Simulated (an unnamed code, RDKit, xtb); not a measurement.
# C4H9NO: ranking a sample of isomers, part 2 of 2

Which of a sample of isomers of C4H9NO is the most stable in the gas at 298.15 K, and what are its properties? The sample is small against all isomers, and the most stable one of this formula need not be in it.

xtb, the unnamed code and PySCF; isolated molecules. The steps go on from the part before.

## Step 9: Energies at the top level

Single points at CCSD(T)/def2-SVP + MP2/def2-TZVPP - MP2/def2-SVP on the refined geometries decide the order.

c847a, CCSD(T)/def2-SVP:

input.yaml

```yaml
crystal:
  periodic: [false, false, false]
  atoms:
    - {symbol: C, position_ang: [-1.701805, -1.720539, 1.179593]}
    - {symbol: C, position_ang: [-0.858687, -0.866670, 0.229410]}
    - {symbol: C, position_ang: [0.204816, -0.072545, 0.990504]}
    - {symbol: C, position_ang: [-0.162646, -1.790193, -0.772853]}
    - {symbol: "N", position_ang: [-0.496968, -1.600192, -2.081256]}
    - {symbol: O, position_ang: [0.635184, -2.641274, -0.416874]}
    - {symbol: H, position_ang: [-2.490147, -2.269243, 0.640002]}
    - {symbol: H, position_ang: [-2.182133, -1.093781, 1.947398]}
    - {symbol: H, position_ang: [-1.056240, -2.458759, 1.680151]}
    - {symbol: H, position_ang: [-1.520325, -0.164075, -0.311552]}
    - {symbol: H, position_ang: [0.900944, -0.769696, 1.481918]}
    - {symbol: H, position_ang: [0.790128, 0.571685, 0.315217]}
    - {symbol: H, position_ang: [-0.258441, 0.565282, 1.759641]}
    - {symbol: H, position_ang: [-1.157443, -0.893554, -2.374636]}
    - {symbol: H, position_ang: [-0.062826, -2.192053, -2.780791]}
basis:
  gaussian:
    orbitals: def2-SVP
correlation:
  method: ccsd_t
  frozen_orbitals: {O: 1, C: 1, H: 0, "N": 1}
```

The run is started by

```sh
$ dft run input.yaml --threads 4 --pin off --max-ram 8700MiB --events-out events.jsonl --progress --plain --runs-dir runs
```

The program printed (excerpt; [...] marks lines left out):

```text
Warning: RAYON_NUM_THREADS=4 ignored (pool sized by the plan → 4); use --threads N
Functional definition: HF
  name "HF"
[...]
1325 factors; integrals over basis functions are off by at most 1.1e-3 eV
[...]
mean field -7778.03035404 eV, -285.8373433728 hartree, gradient 4.7e-6 eV, S^2 0.000000; 0 other end points of the search recorded, 0 dependent functions left out
6 core orbitals not correlated: weight in the atoms' cores, before any rotation towards them, 1.000 or more for the frozen orbitals, at most 0.000 for the correlated occupied ones
reference -7778.03035404 eV, -285.8373433728 hartree; 18, 18 occupied and 105, 105 virtual orbitals, 1325 factors
second order -24.84217015 eV of doubles, -0.00000000 eV of singles
cycle   1  -25.53801679 eV  change   -7.0e-1 eV  update   1.2e-1
[...]
cycle   9  -26.35536901 eV  change   -1.1e-5 eV  update   2.7e-5
perturbative correction -0.83174138 eV, -0.0305659319 hartree
Total energy: -7805.21746443 eV, -286.8364512515 hartree
```

Wall time 9 s (4 threads of Intel Xeon Platinum 8488C (Sapphire Rapids), shared host); peak memory 0.98 GiB.

## Step 10: c847a at MP2/def2-TZVPP

input.yaml

```yaml
crystal:
  periodic: [false, false, false]
  atoms:
    - symbol: C
      position_ang: [-1.701805, -1.720539, 1.179593]
    - symbol: C
      position_ang: [-0.858687, -0.866670, 0.229410]
    - symbol: C
      position_ang: [0.204816, -0.072545, 0.990504]
    - symbol: C
      position_ang: [-0.162646, -1.790193, -0.772853]
    - symbol: N
      position_ang: [-0.496968, -1.600192, -2.081256]
    - symbol: O
      position_ang: [0.635184, -2.641274, -0.416874]
    - symbol: H
      position_ang: [-2.490147, -2.269243, 0.640002]
    - symbol: H
      position_ang: [-2.182133, -1.093781, 1.947398]
    - symbol: H
      position_ang: [-1.056240, -2.458759, 1.680151]
    - symbol: H
      position_ang: [-1.520325, -0.164075, -0.311552]
    - symbol: H
      position_ang: [0.900944, -0.769696, 1.481918]
    - symbol: H
      position_ang: [0.790128, 0.571685, 0.315217]
    - symbol: H
      position_ang: [-0.258441, 0.565282, 1.759641]
    - symbol: H
      position_ang: [-1.157443, -0.893554, -2.374636]
    - symbol: H
      position_ang: [-0.062826, -2.192053, -2.780791]
basis:
  gaussian:
    orbitals: def2-TZVPP
correlation:
  method: mp2
  frozen_orbitals: {O: 1, C: 1, H: 0, "N": 1}
```

The run is started by

```sh
$ dft run input.yaml --threads 4 --pin off --max-ram 8700MiB --events-out events.jsonl --progress --plain --runs-dir runs
```

The program printed:

```text
Warning: RAYON_NUM_THREADS=4 ignored (pool sized by the plan → 4); use --threads N
[... 2 set-up lines as earlier in the session ...]
  exchange = exact_x
  correlation = 0
1851 factors; integrals over basis functions are off by at most 8.4e-4 eV
mean field evaluation 1: about -7781.0186 eV, gradient 4.9e1 eV
mean field evaluation 2: about -7781.2965 eV, gradient 4.9e1 eV
mean field evaluation 4: about -7786.7939 eV, gradient 6.4e0 eV
mean field evaluation 8: about -7786.9102 eV, gradient 4.7e-1 eV
mean field evaluation 16: about -7786.9117 eV, gradient 2.4e-6 eV
mean field -7786.91172666 eV, -286.1637277965 hartree, gradient 2.4e-6 eV, S^2 0.000000; 0 other end points of the search recorded, 0 dependent functions left out
6 core orbitals not correlated: weight in the atoms' cores, before any rotation towards them, 1.000 or more for the frozen orbitals, at most 0.000 for the correlated occupied ones
reference -7786.91172666 eV, -286.1637277965 hartree; 18, 18 occupied and 288, 288 virtual orbitals, 1851 factors
second order -30.64135274 eV of doubles, -0.00000000 eV of singles
Total energy: -7817.55307940 eV, -287.2897767401 hartree
```

Wall time 4.5 s (4 threads of Intel Xeon Platinum 8488C (Sapphire Rapids), shared host); peak memory 1 GiB.

## Step 11: c996b at CCSD(T)/def2-SVP

input.yaml

```yaml
crystal:
  periodic: [false, false, false]
  atoms:
    - {symbol: C, position_ang: [-0.497779, 1.322648, 1.593277]}
    - {symbol: C, position_ang: [0.103450, -0.065942, 1.406682]}
    - {symbol: C, position_ang: [-0.489377, -0.819335, 0.220673]}
    - {symbol: C, position_ang: [-0.096623, -0.200333, -1.117760]}
    - {symbol: N, position_ang: [-0.926813, -0.505908, -2.157336]}
    - {symbol: O, position_ang: [0.895301, 0.494507, -1.259769]}
    - {symbol: H, position_ang: [-1.587620, 1.270506, 1.757926]}
    - {symbol: H, position_ang: [-0.054955, 1.836841, 2.460501]}
    - {symbol: H, position_ang: [-0.313971, 1.948401, 0.706003]}
    - {symbol: H, position_ang: [1.190173, 0.021809, 1.243262]}
    - {symbol: H, position_ang: [-0.039517, -0.668171, 2.320246]}
    - {symbol: H, position_ang: [-0.120880, -1.862222, 0.207124]}
    - {symbol: H, position_ang: [-1.590345, -0.884161, 0.300663]}
    - {symbol: H, position_ang: [-1.738166, -1.098972, -2.047027]}
    - {symbol: H, position_ang: [-0.679927, -0.174855, -3.082843]}
basis:
  gaussian: {orbitals: def2-SVP}
total_charge: 0
correlation: {method: ccsd_t, frozen_orbitals: {O: 1, C: 1, H: 0, "N": 1}}
```

The run is started by

```sh
$ dft run input.yaml --threads 4 --pin off --max-ram 8700MiB --events-out events.jsonl --progress --plain --runs-dir runs
```

The program printed (excerpt; [...] marks lines left out):

```text
Warning: RAYON_NUM_THREADS=4 ignored (pool sized by the plan → 4); use --threads N
[... 2 set-up lines as earlier in the session ...]
[...]
1326 factors; integrals over basis functions are off by at most 1.3e-3 eV
[...]
mean field -7778.03360582 eV, -285.8374628733 hartree, gradient 5.6e-6 eV, S^2 0.000000; 0 other end points of the search recorded, 0 dependent functions left out
6 core orbitals not correlated: weight in the atoms' cores, before any rotation towards them, 1.000 or more for the frozen orbitals, at most 0.000 for the correlated occupied ones
reference -7778.03360582 eV, -285.8374628733 hartree; 18, 18 occupied and 105, 105 virtual orbitals, 1326 factors
second order -24.78581083 eV of doubles, -0.00000000 eV of singles
cycle   1  -25.50778889 eV  change   -7.2e-1 eV  update   1.2e-1
[...]
cycle   9  -26.31740181 eV  change   -9.8e-6 eV  update   2.7e-5
perturbative correction -0.82206460 eV, -0.0302103167 hartree
Total energy: -7805.17307222 eV, -286.8348198678 hartree
```

It took 9 s on 4 threads of Intel Xeon Platinum 8488C (Sapphire Rapids), shared host; peak memory 0.98 GiB.

## Step 12: The ranking

Energies in kcal/mol from c847a; G adds the thermal terms to the CCSD(T)/def2-SVP + MP2/def2-TZVPP - MP2/def2-SVP energy. The columns left of the relaxed level are at the tight-binding geometries.

```tsv
label	SMILES	spin	GFN2-xTB	HF/STO-3G	r2SCAN-D4/def2-SVP	r2SCAN-D4/def2-SVP, relaxed	HF/def2-SVP	MP2/def2-SVP	CCSD(T)/def2-SVP + MP2/def2-TZVPP - MP2/def2-SVP	G	share at equilibrium	T1
c847a	CC(C)C(N)=O	singlet	0.0	0.0	0.0	0.0	0.0	0.0	0.0	0.0	67.2 %	0.013
c996b	CCCC(N)=O	singlet	0.8	0.0	0.3	0.3	-0.1	1.2	1.1	0.4	32.8 %	0.013
c481a	CC(C)NC=O	singlet	0.2	3.0	7.1	6.9	7.0	7.1	7.9	7.3	< 0.1 %	0.013
c435a	CC(=O)N(C)C	singlet	-3.5	2.6	10.9	10.6	11.7	12.9	12.8	12.2	< 0.1 %	0.013
c343a	CCN(C)C=O	singlet	-0.6	5.3	12.6	12.5	13.1	13.4	14.1	13.1	< 0.1 %	0.014
c634d	CC(=O)CCN	singlet	20.2	7.2	21.8	21.6	19.2	21.0	18.3	17.5	< 0.1 %	0.012
c700a	CNCCC=O	singlet	28.4	15.7	36.0	35.9	31.9	34.8	32.6	31.1	< 0.1 %	0.012
```

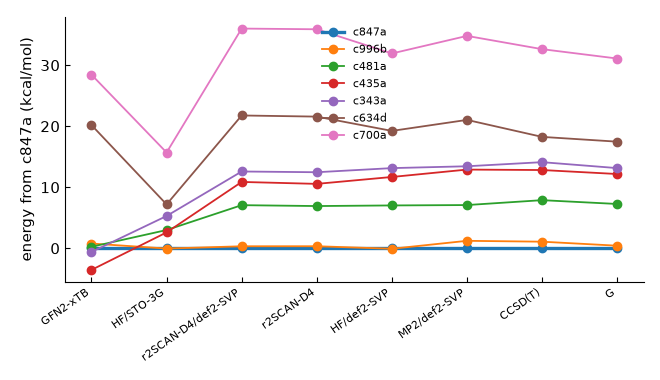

The finalists at each level, measured from c847a.

Lowest found: c847a, `CC(C)C(N)=O`, a singlet. Bond lengths: C1–C2 1.531 Å, C2–C3 1.530 Å, C2–C4 1.530 Å, C4–N5 1.364 Å, C4–O6 1.220 Å, C1–H7 1.102 Å, C1–H8 1.101 Å, C1–H9 1.101 Å, C2–H10 1.106 Å, C3–H11 1.101 Å, C3–H12 1.102 Å, C3–H13 1.101 Å, N5–H14 1.011 Å, N5–H15 1.014 Å. Some angles: C1–C2–C3 111.3°, C1–C2–C4 108.7°, C3–C2–C4 108.8°, C2–C4–N5 115.6°, C2–C4–O6 121.8°, N5–C4–O6 122.5°, C1–C2–H10 109.2°, C3–C2–H10 109.2°, C4–C2–H10 109.6°, C2–C1–H7 111.6°.

```xyz
15

C    -1.7018   -1.7205    1.1796
C    -0.8587   -0.8667    0.2294
C     0.2048   -0.0725    0.9905
C    -0.1626   -1.7902   -0.7729
N    -0.4970   -1.6002   -2.0813
O     0.6352   -2.6413   -0.4169
H    -2.4901   -2.2692    0.6400
H    -2.1821   -1.0938    1.9474
H    -1.0562   -2.4588    1.6802
H    -1.5203   -0.1641   -0.3116
H     0.9009   -0.7697    1.4819
H     0.7901    0.5717    0.3152
H    -0.2584    0.5653    1.7596
H    -1.1574   -0.8936   -2.3746
H    -0.0628   -2.1921   -2.7808
```

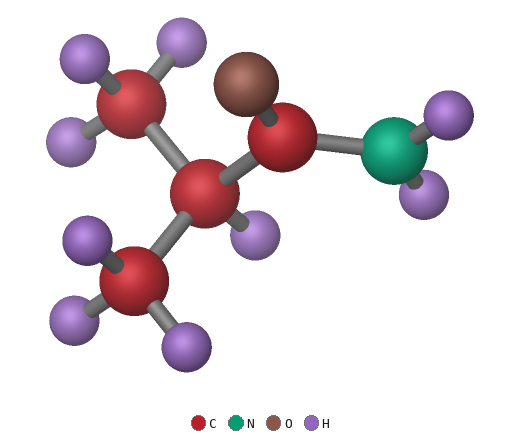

The lowest structure found, seen from a chosen angle (carbon red, nitrogen teal, oxygen brown, hydrogen purple).

## Step 13: Results

This closing draws on all 2 parts.

```
                                 quantity                                                                     value
                   lowest structure found                                                      CC(C)C(N)=O, singlet
                            next finalist                              CCCC(N)=O, singlet, 0.4 kcal/mol higher in G
share at equilibrium, among the finalists                                                                    67.2 %
                                   funnel  40 starts, 40 minima at GFN2-xTB, 18 screening runs, 7 relaxed, 7 ranked
```

**Reading.** The search ends on `CC(C)C(N)=O`. Its margin of 0.4 kcal/mol is inside the likely error of CCSD(T)/def2-SVP + MP2/def2-TZVPP - MP2/def2-SVP with harmonic terms (about 1.5 kcal/mol), so the order of the first two is not settled. r2SCAN-D4/def2-SVP, r2SCAN-D4/def2-SVP, relaxed and MP2/def2-SVP already put its bonding pattern lowest among the structures in one piece; GFN2-xTB favours the singlet CC(=O)N(C)C; HF/STO-3G favours the singlet CCCC(N)=O (c996a, not a finalist); HF/def2-SVP favours the singlet CCCC(N)=O. 24 minima inside the window were never screened. Measured heats of formation are -282.6 kJ/mol (298.15 K; CRC Handbook of Chemistry and Physics) for c847a and -282 kJ/mol (298.15 K; CRC Handbook of Chemistry and Physics) for c996b: a difference of +0.6 kJ/mol, against +7.4 calculated. Lowest found is not proven lowest: the search is finite, and each finalist counts with one conformer. Only 14 drawn patterns were tried, so whole families of isomers are missing, and the result ranks this sample alone.
